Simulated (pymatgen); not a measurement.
# Site occupancy in a powder pattern: Sc for Al in Al₃BC

Al₃BC, hexagonal, space group P6₃/mmc (No. 194), a = 3.481 Å and c = 11.468 Å (computed by DFT). Kinematic patterns for neutrons of 1 Å, with 50 % of the Al atoms replaced at random by Sc. Each pattern is scaled to its strongest line.

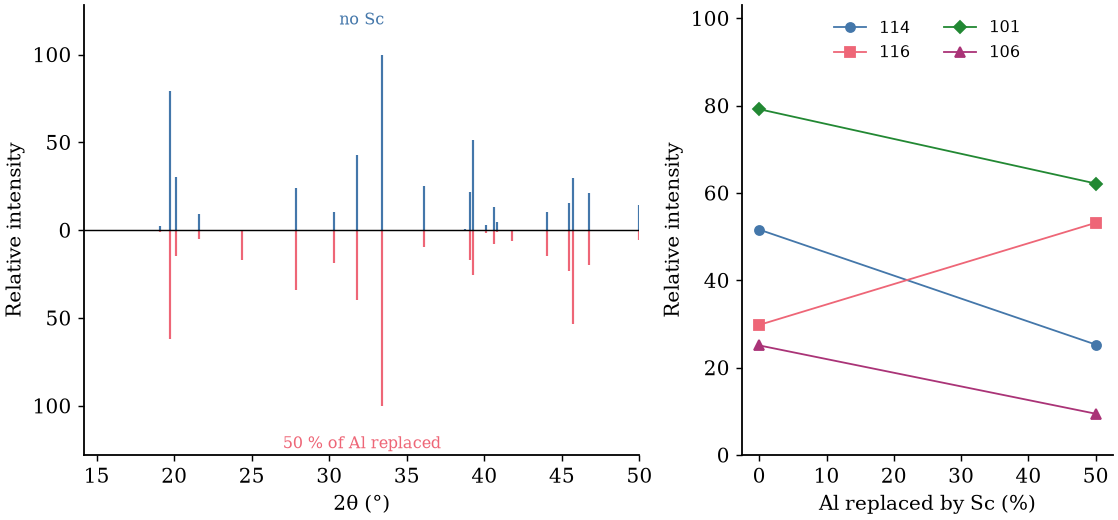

(114) at 39.27° changes most, from 52 % of the strongest line to 25 %. For neutrons Al has a scattering length of 3.4 fm and Sc one of 12.3 fm, so the site's average goes to 7.9 fm. The cell was kept fixed, so the lines stay where they are; in a real solid solution the lattice constants would change too and shift them. The structure is taken as given: this run doesn't tell whether it is the form that the compound takes at room conditions.

What the underlying runs cost (pymatgen, neutron powder pattern, Al3BC): 2 runs, 1.3 s each, on 1 thread of Arm Neoverse V2, shared host.
